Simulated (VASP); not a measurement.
AlN: geometry relaxation (part 1 of 2)

AlN (P6₃mc, 4 atoms in the cell), computed with Kohn-Sham DFT of a periodic cell, LDA, VASP PAW LDA potentials, recommended, no spin polarisation (VASP 6.6.1).

The structure derives from an entry of the Crystallography Open Database.

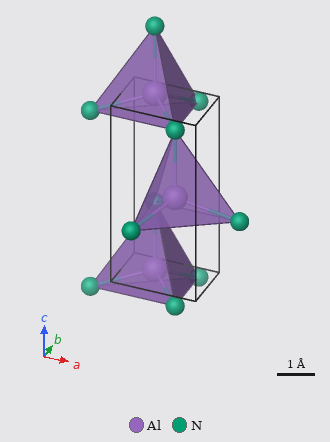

*The input geometry (polyhedral view of the cell of the calculation, seen slightly off an axis; polyhedra are completed across the faces of the cell). An atom can appear more than once, as a periodic image.*

**INCAR**
```
PREC     = Accurate       # precision mode
ENCUT    = 350            # plane-wave cutoff, eV
EDIFF    = 1E-7           # SCF threshold, eV
ISMEAR   = 0              # smearing method
SIGMA    = 0.02           # smearing width, eV
LREAL    = F              # projectors in reciprocal space
LASPH    = T              # aspherical terms in the spheres
NELM     = 80             # most SCF steps
ALGO     = Fast           # electronic algorithm
ISIF     = 4              # what is computed and relaxed
LWAVE    = F              # write WAVECAR
LCHARG   = F              # write CHGCAR
IBRION   = 2              # ionic algorithm
NSW      = 80             # ionic steps
EDIFFG   = -0.002         # ionic threshold
```

**KPOINTS**
```
regular mesh
0
Gamma
  6 6 4
```

**POSCAR**
```
AlN                                     
1.0
    3.1108314191     -0.0000000000      0.0000000000
   -1.5554157095      2.6940590339     -0.0000000000
    0.0000000000      0.0000000000      4.9641440836
  Al              N             
     2     2
Direct
     0.3333333300000021    0.6666666699999979    0.9985319312138825
     0.6666666699999979    0.3333333300000021    0.4985319312138825
     0.3333333300000021    0.6666666699999979    0.3814680687861201
     0.6666666699999979    0.3333333300000021    0.8814680687861201
```

Run on 1 thread of Intel Xeon @ 2.50GHz (Skylake/Cascade Lake), 96 GiB of memory available, shared host.

Launch command:
```bash
cat potpaw_LDA.64/Al/POTCAR potpaw_LDA.64/N/POTCAR > POTCAR
mpirun -np 1 vasp_std > vasp.out
```

**OSZICAR**
```
N       E                     dE             d eps       ncg     rms          rms(c)
DAV:   1     0.346725016034E+02    0.34673E+02   -0.60831E+03   508   0.865E+02
DAV:   2    -0.346303578027E+02   -0.69303E+02   -0.63963E+02   704   0.188E+02
DAV:   3    -0.376662275154E+02   -0.30359E+01   -0.30248E+01   664   0.436E+01
DAV:   4    -0.376864261383E+02   -0.20199E-01   -0.20195E-01   564   0.410E+00
DAV:   5    -0.376866615238E+02   -0.23539E-03   -0.23538E-03   648   0.424E-01    0.120E+01
RMM:   6    -0.328860113568E+02    0.48007E+01   -0.15387E+01   504   0.255E+01    0.442E+00
RMM:   7    -0.328680583832E+02    0.17953E-01   -0.12719E+00   504   0.710E+00    0.295E+00
RMM:   8    -0.328176651912E+02    0.50393E-01   -0.15760E-01   504   0.383E+00    0.366E-01
RMM:   9    -0.328146868619E+02    0.29783E-02   -0.22399E-02   504   0.102E+00    0.274E-01
RMM:  10    -0.328152558967E+02   -0.56903E-03   -0.28929E-03   505   0.409E-01    0.347E-01
RMM:  11    -0.328162086941E+02   -0.95280E-03   -0.16290E-02   504   0.799E-01    0.219E-01
RMM:  12    -0.328151621690E+02    0.10465E-02   -0.20683E-03   504   0.315E-01    0.105E-01
RMM:  13    -0.328150965481E+02    0.65621E-04   -0.32543E-04   504   0.140E-01    0.832E-02
RMM:  14    -0.328150932561E+02    0.32920E-05   -0.25076E-05   504   0.393E-02    0.801E-02
RMM:  15    -0.328150773418E+02    0.15914E-04   -0.18839E-05   504   0.287E-02    0.698E-02
RMM:  16    -0.328150520846E+02    0.25257E-04   -0.31816E-05   504   0.351E-02    0.286E-02
RMM:  17    -0.328150484522E+02    0.36323E-05   -0.68532E-06   504   0.182E-02    0.181E-02
RMM:  18    -0.328150459546E+02    0.24976E-05   -0.32624E-06   500   0.115E-02    0.148E-02
RMM:  19    -0.328150428138E+02    0.31408E-05   -0.18160E-05   508   0.275E-02    0.595E-03
RMM:  20    -0.328150429707E+02   -0.15691E-06   -0.10650E-06   499   0.786E-03    0.303E-03
RMM:  21    -0.328150429421E+02    0.28644E-07   -0.10440E-07   328   0.271E-03
   1 F= -.32815043E+02 E0= -.32815043E+02  d E =-.328150E+02
       N       E                     dE             d eps       ncg     rms          rms(c)
DAV:   1    -0.328154998572E+02   -0.45689E-03   -0.23749E-02   596   0.145E+00    0.698E-02
RMM:   2    -0.328153889583E+02    0.11090E-03   -0.17810E-04   504   0.124E-01    0.391E-02
RMM:   3    -0.328153319219E+02    0.57036E-04   -0.10174E-04   504   0.797E-02    0.223E-03
RMM:   4    -0.328153327768E+02   -0.85491E-06   -0.89632E-06   504   0.258E-02    0.196E-03
RMM:   5    -0.328153328393E+02   -0.62449E-07   -0.10870E-06   497   0.907E-03    0.385E-04
RMM:   6    -0.328153328666E+02   -0.27336E-07   -0.29714E-07   382   0.402E-03
   2 F= -.32815333E+02 E0= -.32815333E+02  d E =-.289925E-03
       N       E                     dE             d eps       ncg     rms          rms(c)
DAV:   1    -0.328153983500E+02   -0.65511E-04   -0.47664E-03   504   0.651E-01    0.311E-02
RMM:   2    -0.328153760707E+02    0.22279E-04   -0.35452E-05   504   0.556E-02    0.174E-02
RMM:   3    -0.328153646229E+02    0.11448E-04   -0.20423E-05   504   0.357E-02    0.101E-03
RMM:   4    -0.328153647942E+02   -0.17132E-06   -0.17828E-06   503   0.116E-02    0.883E-04
RMM:   5    -0.328153648071E+02   -0.12882E-07   -0.21873E-07   360   0.406E-03
   3 F= -.32815365E+02 E0= -.32815365E+02  d E =-.321865E-03
       N       E                     dE             d eps       ncg     rms          rms(c)
DAV:   1    -0.328153745440E+02   -0.97498E-05   -0.11705E-02   504   0.985E-01    0.274E-02
RMM:   2    -0.328153747297E+02   -0.18570E-06   -0.17544E-04   504   0.116E-01    0.146E-02
RMM:   3    -0.328153671872E+02    0.75425E-05   -0.22159E-05   504   0.425E-02    0.390E-03
RMM:   4    -0.328153671998E+02   -0.12611E-07   -0.25099E-06   504   0.154E-02    0.263E-03
RMM:   5    -0.328153672347E+02   -0.34928E-07   -0.30652E-07   398   0.499E-03
   4 F= -.32815367E+02 E0= -.32815367E+02  d E =-.242761E-05
       N       E                     dE             d eps       ncg     rms          rms(c)
DAV:   1    -0.328153886086E+02   -0.21409E-04   -0.27567E-03   504   0.478E-01    0.134E-02
RMM:   2    -0.328153887224E+02   -0.11386E-06   -0.41418E-05   504   0.561E-02    0.702E-03
RMM:   3    -0.328153869186E+02    0.18038E-05   -0.51371E-06   504   0.204E-02    0.184E-03
RMM:   4    -0.328153869128E+02    0.58225E-08   -0.56982E-07   496   0.736E-03
   5 F= -.32815387E+02 E0= -.32815387E+02  d E =-.221056E-04
```

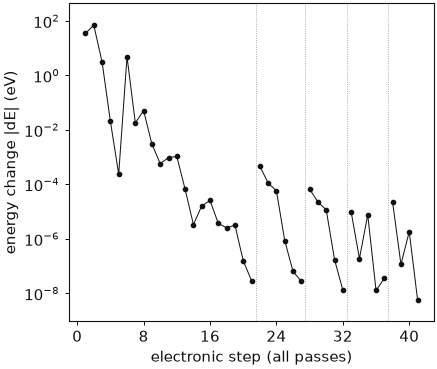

*Convergence of the self-consistent field: energy change |dE| against the electronic step. Each stretch between dotted lines is the SCF of one geometry step of a relaxation.*

The 5 ionic steps take 4 to 21 electronic steps each. The density is held fixed in the first few steps, and dE rises again when its update begins.

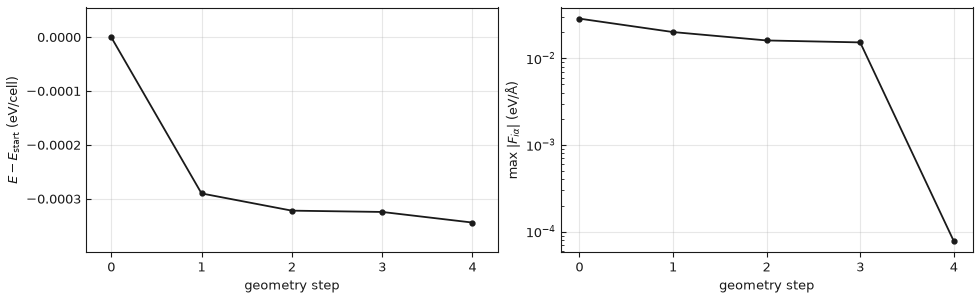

*Progress of the relaxation, step by step (steps are counted from 0).*

After 4 geometry steps the energy has fallen by 0.3 meV per cell of the calculation. Largest force component: 0.029 eV/Å at the start, under 0.0001 eV/Å at the end. The atoms keep their places relative to the cell (all moves are under 0.005 Å). The space group stays P6_3mc (No. 186). (Atoms are counted from 1 in the order of the input.)

**Parts of OUTCAR**
```
PREC = Accurate
   ENCUT = 350
   EDIFF = 1E-7
   ISMEAR = 0
   LREAL = F
   LASPH = T
   NELM = 80
   ISIF = 4
   IBRION = 2
   NSW = 80
   EDIFFG = -0.002

 ion  position               nearest neighbor table
   1  0.333  0.667  0.999-   4 1.89   4 1.89   4 1.89   3 1.90   2 3.06   2 3.06   2 3.06   2 3.06
                             2 3.06   2 3.06
   2  0.667  0.333  0.499-   3 1.89   3 1.89   3 1.89   4 1.90   1 3.06   1 3.06   1 3.06   1 3.06
                             1 3.06   1 3.06
   3  0.333  0.667  0.381-   2 1.89   2 1.89   2 1.89   1 1.90
   4  0.667  0.333  0.881-   1 1.89   1 1.89   1 1.89   2 1.90

  LATTYP: Found a hexagonal cell.
 ALAT       =     3.1108314191
 C/A-ratio  =     1.5957612017

  Lattice vectors:

 A1 = (   3.1108314191,   0.0000000000,   0.0000000000)
 A2 = (  -1.5554157095,   2.6940590339,   0.0000000000)
 A3 = (   0.0000000000,   0.0000000000,   4.9641440836)

Analysis of symmetry for initial positions (statically):
=====================================================================
 Subroutine PRICEL returns:
 Original cell was already a primitive cell.

 Routine SETGRP: Setting up the symmetry group for a
 hexagonal supercell.

 Subroutine GETGRP returns: Found 12 space group operations
 (whereof  6 operations were pure point group operations)
 out of a pool of 24 trial point group operations.

The static configuration has the point symmetry C_3v.
 The point group associated with its full space group is C_6v.

Analysis of symmetry for dynamics (positions and initial velocities):
=====================================================================
 Subroutine PRICEL returns:
 Original cell was already a primitive cell.

 Routine SETGRP: Setting up the symmetry group for a
 hexagonal supercell.

 Subroutine GETGRP returns: Found 12 space group operations
 (whereof  6 operations were pure point group operations)
 out of a pool of 24 trial point group operations.

The dynamic configuration has the point symmetry C_3v.
 The point group associated with its full space group is C_6v.

 Subroutine INISYM returns: Found 12 space group operations
 (whereof  6 operations are pure point group operations),
 and found     1 'primitive' translations

----------------------------------------------------------------------------------------

                                     Primitive cell

  volume of cell :      41.6033

  direct lattice vectors                    reciprocal lattice vectors
     3.110831419  0.000000000  0.000000000     0.321457471  0.185593557  0.000000000
    -1.555415710  2.694059034  0.000000000     0.000000000  0.371187115  0.000000000
     0.000000000  0.000000000  4.964144084     0.000000000  0.000000000  0.201444596

  length of vectors
     3.110831419  3.110831417  4.964144084     0.371187115  0.371187115  0.201444596

  position of ions in fractional coordinates (direct lattice)
     0.333333330  0.666666670  0.998531931
     0.666666670  0.333333330  0.498531931
     0.333333330  0.666666670  0.381468069
     0.666666670  0.333333330  0.881468069

  ion indices of the primitive-cell ions
   primitive index   ion index
                 1           1
                 2           2
                 3           3
                 4           4

----------------------------------------------------------------------------------------

 KPOINTS: regular mesh

Automatic generation of k-mesh.
 Grid dimensions read from file:
 generate k-points for:    6    6    4

 Generating k-lattice:

  Cartesian coordinates                     Fractional coordinates (reciprocal lattice)
     0.053576245  0.030932260  0.000000000     0.166666667  0.000000000  0.000000000
     0.000000000  0.061864519  0.000000000     0.000000000  0.166666667  0.000000000
     0.000000000  0.000000000  0.050361149     0.000000000  0.000000000  0.250000000

  Length of vectors
     0.061864519  0.061864519  0.050361149

  Shift w.r.t. Gamma in fractional coordinates (k-lattice)
     0.000000000  0.000000000  0.000000000

 Subroutine IBZKPT returns following result:
 ===========================================

 Found     21 irreducible k-points:

 Following reciprocal coordinates:
            Coordinates               Weight
  0.000000  0.000000  0.000000      1.000000
  0.166667  0.000000  0.000000      6.000000
  0.333333  0.000000  0.000000      6.000000
  0.500000  0.000000  0.000000      3.000000
  0.166667  0.166667  0.000000      6.000000
  0.333333  0.166667  0.000000     12.000000
  0.333333  0.333333  0.000000      2.000000
  0.000000  0.000000  0.250000      2.000000
  0.166667  0.000000  0.250000     12.000000
  0.333333  0.000000  0.250000     12.000000
  0.500000  0.000000  0.250000      6.000000
  0.166667  0.166667  0.250000     12.000000
  0.333333  0.166667  0.250000     24.000000
  0.333333  0.333333  0.250000      4.000000
  0.000000  0.000000  0.500000      1.000000
  0.166667  0.000000  0.500000      6.000000
  0.333333  0.000000  0.500000      6.000000
  0.500000  0.000000  0.500000      3.000000
  0.166667  0.166667  0.500000      6.000000
  0.333333  0.166667  0.500000     12.000000
  0.333333  0.333333  0.500000      2.000000
   k-points           NKPTS =     21   k-points in BZ     NKDIM =     21   number of bands    NBANDS=     12
   number of dos      NEDOS =    301   number of ions     NIONS =      4
   total plane-waves  NPLWV =  12000
   dimension x,y,z NGX =    20 NGY =   20 NGZ =   30
   dimension x,y,z NGXF=    40 NGYF=   40 NGZF=   60
   ions per type =               2   2
   NGX,Y,Z   is equivalent  to a cutoff of  10.69, 10.69, 10.05 a.u.
   NGXF,Y,Z  is equivalent  to a cutoff of  21.38, 21.38, 20.09 a.u.
 SYSTEM =  unknown system
   PREC   = accura    normal or accurate (medium, high low for compatibility)
   ISTART =      0    job   : 0-new  1-cont  2-samecut
   ICHARG =      2    charge: 1-file 2-atom 10-const
   ISPIN  =      1    spin polarized calculation?
   LNONCOLLINEAR =      F non collinear calculations
   LSORBIT =      F    spin-orbit coupling
   LASPH  =      T    aspherical Exc in radial PAW
   ENCUT  =  350.0 eV  25.72 Ry    5.07 a.u.   4.75  4.75  7.57*2*pi/ulx,y,z
   NELM   =     80;   NELMIN=  2; NELMDL= -5     # of ELM steps
   EDIFF  = 0.1E-06   stopping-criterion for ELM
   LREAL  =      F    real-space projection
   EDIFFG = -.2E-02   stopping-criterion for IOM
   NSW    =     80    number of steps for IOM
   IBRION =      2    ionic relax: 0-MD 1-quasi-New 2-CG
   NFREE  =      1    steps in history (QN), initial steepest desc. (CG)
   ISIF   =      4    stress and relaxation
   ISYM   =      2    0-nonsym 1-usesym 2-fastsym
   POTIM  = 0.5000    time-step for ionic-motion
   TEBEG  =    0.0;   TEEND  =   0.0 temperature during run
   PSTRESS=    0.0 pullay stress
   NELECT =      16.0000    total number of electrons
   NUPDOWN=      -1.0000    fix difference up-down
   EMIN   =  10.00;   EMAX   =-10.00  energy-range for DOS
   EFERMI =   0.00;   METHOD = LEGACY
   ISMEAR =     0;   SIGMA  =   0.02  broadening in eV -4-tet -1-fermi 0-gaus
   EFERMI_NEDOS =   21; number of points for ismear=-14 and -15
   IALGO  =     68    algorithm
   IMIX   =      4    mixing-type and parameters
     AMIX     =   0.40;   BMIX     =  1.00
     AMIX_MAG =   1.60;   BMIX_MAG =  1.00
  volume/ion in A,a.u.               =      10.40        70.19
  Fermi-wavevector in a.u.,A,eV,Ry     =   1.190526  2.249768 19.284243  1.417352
  Thomas-Fermi vector in A             =   2.326609
   LORBIT       =      0    0 simple, 1 ext, 2 COOP (PROOUT), +10 PAW based schemes
   GGA     = CA    functional components
   LHFCALC =     F    Hartree Fock is set to
   AEXX    =    0.0000 exact exchange contribution
   IVDW    =     0    specifies the selected vdW correction
   LEPSILON=     F    determine dielectric tensor
   LRPA    =     F    only Hartree local field effects (RPA)
 conjugate gradient relaxation of ions
 non-spin polarized calculation
 RMM-DIIS sequential band-by-band and
 Gauss-broadening in eV      SIGMA  =   0.02
  energy-cutoff  :      350.00
  volume of cell :       41.60
 maximum number of plane-waves:       640
 NGX is ok and might be reduce to    20
   NGX =  9   NGY =  9   NGZ = 15

--------------------------------------- Ionic step        1  -------------------------------------------

 number of electron      16.0000000 magnetization

 Free energy of the ion-electron system (eV)
  ---------------------------------------------------
  ext. energy  EPLUGINS =         0.00000000
  ---------------------------------------------------
  free energy    TOTEN  =       -32.81504294 eV

  energy without entropy =      -32.81504294  energy(sigma->0) =      -32.81504294

------------------------ aborting loop because EDIFF is reached ----------------------------------------

  FORCE on cell =-STRESS in cart. coord.  units (eV):
  Direction    XX          YY          ZZ          XY          YZ          ZX
  --------------------------------------------------------------------------------------
  -------------------------------------------------------------------------------------
  Total       -3.3740327     -3.3740327     -3.1875647     -0.0000000     -0.0000000      0.0000000
  in kB     -129.9367217   -129.9367215   -122.7556888     -0.0000000     -0.0000000      0.0000000
  external PRESSURE =    -127.5430440 kB  Pullay stress =       0.0000000 kB

 VOLUME and BASIS-vectors are now :
```

The LDA cell relaxation behind this (4 atoms in its input) took 17 s (wall time) on one MPI rank of Intel Xeon Platinum 8259CL (Skylake/Cascade Lake). The machine was shared with other jobs, which can slow a run.
